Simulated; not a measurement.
Single-point calculation, with input and output: CH4S

CH4S, computed with RKS PBE-D4/def2-SVP.

The geometry is one partner of a complex, in the basis of both. The input adds 4 ghost centres (basis functions without nuclei or electrons, not drawn) at the places of a partner molecule, so the energy is that in the basis of the pair. The geometry comes from this level: PBE0-D4/def2-TZVP.

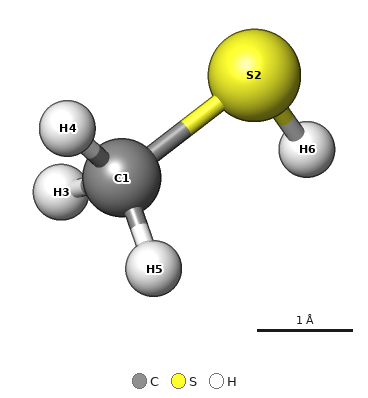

Figure 1. The structure (ball-and-stick view, seen at a tilt; atoms are numbered from 1 in the order of the input).

**The input**
```yaml
crystal:
  periodic: [false, false, false]
  atoms:
    - {symbol: C, position_ang: [-0.172808, -0.119178, -1.672882]}
    - {symbol: S, position_ang: [-0.740055, 1.539021, -1.233199]}
    - {symbol: H, position_ang: [0.401828, -0.106067, -2.597656]}
    - {symbol: H, position_ang: [-1.071744, -0.715461, -1.828513]}
    - {symbol: H, position_ang: [0.408204, -0.568566, -0.868011]}
    - {symbol: H, position_ang: [0.471051, 2.103609, -1.105984]}
basis:
  gaussian:
    orbitals: def2-SVP
    ghost_atoms:
      - {symbol: C, position_ang: [0.423691, -0.935951, 2.696799]}
      - {symbol: C, position_ang: [-0.073806, -0.130620, 1.962278]}
      - {symbol: H, position_ang: [0.861529, -1.649178, 3.355017]}
      - {symbol: H, position_ang: [-0.507990, 0.582393, 1.292050]}
hamiltonian: {xc: pbe, dispersion: d4}
```

Hardware: 4 threads of Intel Xeon, 31 GiB of memory available, shared host.

Command:
```bash
dft run in.yaml --threads 4 --pin off --events-out ev --progress --plain --max-ram 9574MiB
```

**Log**
```
Functional definition: PBE
  name "PBE"
  cite "Perdew, Burke & Ernzerhof, Phys. Rev. Lett. 77, 3865 (1996) doi:10.1103/PhysRevLett.77.3865"
  parent pbe
  parameter kappa = 0.804
  parameter beta = 0.06672455060314922
  exchange = pbe_x(kappa = kappa, mu = beta*pi^2/3)
  correlation = pbe_c(beta = beta)
881 factors; their error is unknown
mean field evaluation 1: about -11922.1756 eV, gradient 4.4e1 eV
mean field evaluation 2: about -11915.4216 eV, gradient 6.3e1 eV
mean field evaluation 4: about -11926.9632 eV, gradient 1.9e0 eV
mean field evaluation 8: about -11926.9435 eV, gradient 3.4e-2 eV
mean field -11926.94348065 eV, -438.3070885411 hartree, gradient 5.7e-5 eV, S^2 0.000000; 0 other end points of the search recorded, 0 dependent functions left out
reference -11926.94351168 eV, -438.3070896816 hartree; 13, 13 occupied and 77, 77 virtual orbitals, 881 factors
Total energy: -11927.01199732 eV, -438.3096064823 hartree
```

**Key numbers**

| quantity | value |
| --- | --- |
| outcome | converged |
| total energy | −11927.0120 eV |
| mean-field energy | −11926.9435 eV |
| dispersion energy | −0.0685 eV |
| SCF solution under orbital rotations | stable |
| peak memory | 0.49 GiB |

Run time: the PBE-D4/def2-SVP run behind this (6 atoms in its input) took 0.35 s of wall time on 4 threads of Intel Xeon Platinum 8488C. The machine was shared, and the program was a development build.
